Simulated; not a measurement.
PdPtAu (3 atoms in the cell), run with an electronic-structure code.

```
crystal:
  lattice:
    - [2.849517659466, 2.886758843508e-11, 0.0]
    - [-1.424758829758, 2.467754681615, 0.0]
    - [0.0, 0.0, 6.9863801153]
  atoms:
    - { symbol: Au, position: [0.3333333333333, 0.6666666666667, 0.002954] }
    - { symbol: Pd, position: [0.0, 0.0, 0.337955] }
    - { symbol: Pt, position: [0.6666666666667, 0.3333333333333, 0.659091] }
basis:
  ecutwfc: 500
  ecutrho_ratio: 4
kpoints:
  mp_grid: { grid: [1, 1, 1] }
hamiltonian:
  xc: r2scan
scf:
  occupations: { method: gaussian, width: 0.05 }
  max_iter: 100
output:
  forces: true
  stress: true
```

Command:
```bash
dft run input.yaml --threads 4 --pin off --max-ram 9216MiB --backend cpu --events-out ev --progress --plain --runs-dir out
```

Will this run converge, and how?

Answer. The run converged; it took 32 iterations. The residual falls unevenly and jumps up by a factor of two or more 6 times on the way down, most sharply at step 15 (by a factor of about 40). The input holds a fault (one k-point for a small cell). The SCF closed all the same, which doesn't make the results meaningful for the real system.

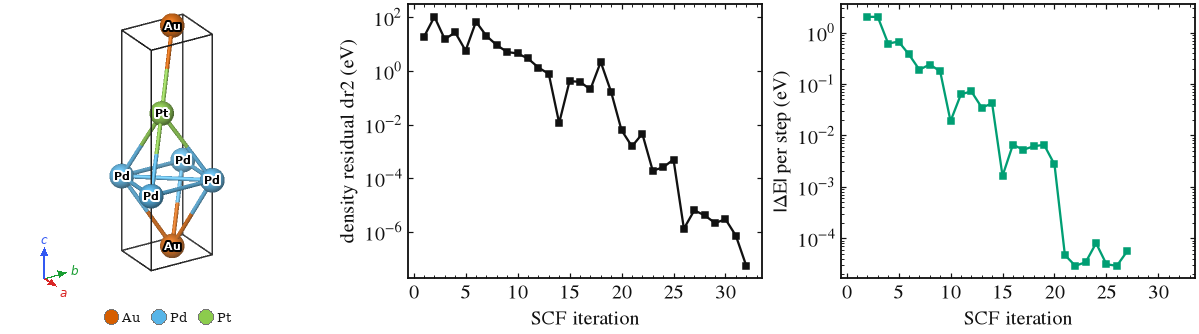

Beside the plot: the structure in its conventional cell.

SCF iterations of a calculation: density residual dr2, step-to-step change of the Harris–Foulkes energy. Energy differences below 3 × 10⁻⁶ eV aren't drawn. The starting density is a sum of atomic densities corrected by a trained network.

The run behind this (3 atoms in its input) took 1.8 s of wall time on 4 threads of Arm Neoverse V2, with a peak memory of 0.44 GiB. The host was shared, so the time is rough. The program was a development build.
